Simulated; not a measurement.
# RbMnF3: exchange against strain, a fit and a prediction

How does one exchange coupling of RbMnF3 follow strain? One row of the series is withheld as a test of the fit.

Method: PBEsol with U = 4 eV on Mn d; plane-wave spin-polarised DFT, collinear, PAW, exchange couplings from one run's states; PAW set soft_1.

## 1. Set-up

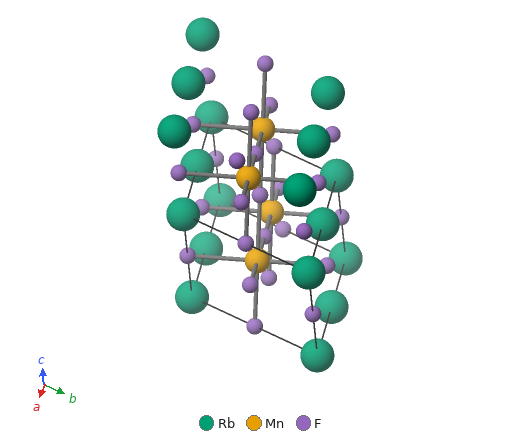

The starting structure, seen slightly off an axis (rubidium teal, manganese orange, fluorine purple). 1×1×2 cells are drawn. Some periodic images of atoms are drawn too.

## 2. The reference run

The input, input.yaml:

```yaml
crystal:
  lattice:
    - [8.46494428, 0.0, 0.0]
    - [4.23247214, 4.23247214, 0.0]
    - [4.23247214, 0.0, 4.23247214]
  atoms:
    - { symbol: Rb, position: [0.0, 0.0, 0.0] }
    - { symbol: Rb, position: [0.5, 0.0, 0.0] }
    - { symbol: Mn, position: [0.75, 0.5, 0.5], spin: 4.2 }
    - { symbol: Mn, position: [0.25, 0.5, 0.5], spin: -4.2 }
    - { symbol: F, position: [0.0, 0.0, 0.5] }
    - { symbol: F, position: [0.5, 0.0, 0.5] }
    - { symbol: F, position: [0.0, 0.5, 0.0] }
    - { symbol: F, position: [0.5, 0.5, 0.0] }
    - { symbol: F, position: [0.5, 0.5, 0.5] }
    - { symbol: F, position: [0.0, 0.5, 0.5] }
magnetization:
  spin_polarized: true
kpoints:
  mp_grid: { grid: [3, 6, 6] }
  band_path:
    path:
      - [0.0, 0.0, 0.0]
      - [0.0, 0.5, 0.0]
      - [0.25, 0.625, 0.25]
      - [0.75, 0.75, 0.375]
      - [0.0, 0.0, 0.0]
      - [0.5, 0.5, 0.5]
      - [0.5, 0.75, 0.25]
    npoints: 11
hamiltonian:
  xc: pbesol
  hubbard:
    sites: [{ species: Mn, l: d, u_eff: 4.0, starting_ns: occupation_matrices }]
    projectors: ortho-atomic
  pseudopotentials: { kind: paw, paw: { folder: soft_1 }, xc_functional: pbe }
scf:
  occupations: { method: fermi_dirac, width: 0.05 }
  lower_state_search: "off"
output:
  write_bands: true
  eigenstates:
    nscf_kmesh: { grid: [3, 6, 6] }
    top_band: c90
    exchange_couplings: { magnetic: [{ species: Mn }] }
checkpoint:
  read: ground.run
```

Run with:

```
> dft run input.yaml --threads 4 --pin off --max-ram 8192MiB --backend cpu --events-out ev --progress --plain --runs-dir out
```

Numbers of over 12 decimals in the logs are rounded to 6 here.

What it wrote:

```text
[...]
k-point 1 ↑: bands = [... 41 lower, 3.7456, 3.7456, 5.0460, 5.0558, 9.8438, 11.2738, 11.2738, 11.2862, ... 11 higher]
  k-point 2 ↑: bands = [... 41 lower, 3.8859, 3.8859, 4.8768, 5.0474, 10.8170, 11.3045, 11.3117, 11.3117, ... 11 higher]
  k-point 9 ↓: bands = [... 41 lower, 3.8134, 3.8454, 5.0238, 5.1092, 11.2480, 11.3003, 11.3022, 11.3666, ... 11 higher]
Occupation matrices written to <dir>
[key lines of the parts left out:]
SCF converged after 13 iterations
Magnetization: 0.0000 μB (45.0000 up, 45.0000 down)
Free energy (F): -18981.480948 eV
Fermi energy:    7.358327 eV
```

Elapsed: 46 s, on 4 threads of Intel Xeon Platinum 8488C (Sapphire Rapids), shared host; peak memory 1.6 GiB.

The state is antiferromagnetic, the couplings are taken by the formula for constrained moments, and E = −Σ J_ij e_i·e_j over ordered pairs of unit vectors. The series follows the Mn–Mn pairs at 4.23 Å that are the strongest in this run. The other runs scale the cell and the atoms with it by 1 + ε, without relaxing, and converge the same order anew.

## 3. The series

| strain ε (%) | J (meV) | mean-field temperature (K) | largest moment (μB) | cheapest rotation on the mesh | gap |
| --- | --- | --- | --- | --- | --- |
| -4 | -4.182 | 192 | 4.10 | not negative | open |
| -2 | ? | ? | ? | ? | ? |
| -1 | -2.6 | 118 | 4.19 | not negative | open |
| 0 | -2.066 | 93.6 | 4.21 | not negative | open |
| +1 | -1.71 | 77.1 | 4.24 | not negative | open |
| +2 | -1.419 | 63.8 | 4.26 | not negative | open |
| +4 | -0.9406 | 41.8 | 4.31 | not negative | open |

The cheapest rotation is the lowest energy of a small turn of the moments; a negative one marks a state that is not the lowest by its couplings. Wanted: J at strain ε = -2 %.

## 4. The fit

J is a net of several terms, and no law is assured; as a first guess try a power of the distance, |J| ∝ d^(−n), a straight line of ln|J| against ln(1 + ε): ln|J| = a + b ln(1 + ε), with n = −b.

| x = ln(1 + ε) | y = ln\|J\| | x − x̄ | y − ȳ | fit |
| --- | --- | --- | --- | --- |
| -0.04082 | 1.431 | -0.0438 | 0.775 | 1.476 |
| -0.01005 | 0.9555 | -0.0131 | 0.299 | 0.9007 |
| 0 | 0.7256 | -0.00302 | 0.0694 | 0.7126 |
| 0.009950 | 0.5365 | 0.00693 | -0.120 | 0.5265 |
| 0.01980 | 0.3500 | 0.0168 | -0.306 | 0.3421 |
| 0.03922 | -0.06124 | 0.0362 | -0.717 | -0.02123 |

With x̄ = 0.003017 and ȳ = 0.6562, least squares gives b = Σ(x − x̄)(y − ȳ)/Σ(x − x̄)² = -18.71 and a = ȳ − b x̄ = 0.7126. At x = -0.02020 the line gives y = 1.091, so J = -2.98 meV.

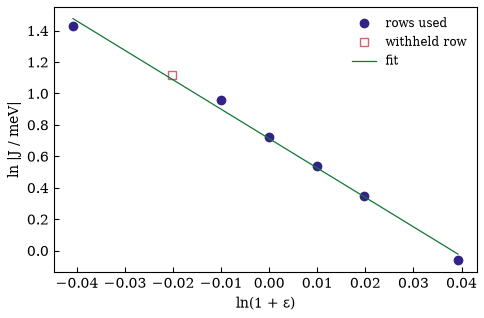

The straight-line fit, with the withheld run beside it.

## 5. Outcome

| Quantity | Value |
| --- | --- |
| J predicted by the fit | -2.98 meV |
| J of the withheld run | -3.06 meV |
| mean-field temperature of the withheld run | 139 K |
| largest moment of the withheld run | 4.16 μB |
| its cheapest rotation and gap | not negative, open |

In words: The fit predicts -2.98 meV, and the withheld run gave -3.06 meV: a miss of 2.6 %. The line holds the rows used within 6 % of J. No exponent is read from so poor a fit.

**Limits.** Leaving out the upper third of the empty bands moves the rigid couplings by up to 7.1 % in these runs, a measure of how firm the rows are. Computed site moments are counted inside spheres whose size follows the cell. Atoms were strained with the cell and not relaxed. Temperatures are mean-field values for classical spins, which lie above the model's own transition. Against total energies, these couplings put the other orders at 7.8 meV («antiferro q=(0,1/2,1/2) +−», self-consistent 7.4), 16 meV («antiferro q=(0,0,1/2) +−», self-consistent 16) and 25 meV («ferro +», self-consistent 25) a magnetic atom above «antiferro q=(1/2,1/2,1/2) +−» (free energies at a smearing of 0.05 eV; pairs out to 10.4 Å, the last 1 Å of which moves the sums by up to 0.0025 meV; q in fractions of the reciprocal vectors of the smallest cell). The cell is a computed entry of a database, at its computed volume; whether it is the phase that this substance takes at low temperature was not checked, so the results belong to this structure alone. The program's own search for lower states was off in the run that this rests on.

[Logs and program files are shortened in this print: banners, set-up blocks, solver, clock and traceback lines can be left out without a mark of their own.]

[Logs are printed without paths, hosts, clocks, repeated set-up lines and the standing remarks that a program may print on its own settings, such as how far it seeks lower states.]

[Hosts, paths, dates, database ids (printed as entryN), source tags and the programs' standing remarks are cut or masked in the printed files.]

[Where a cell is said to come from a database of computed structures, the database is the Materials Project.]
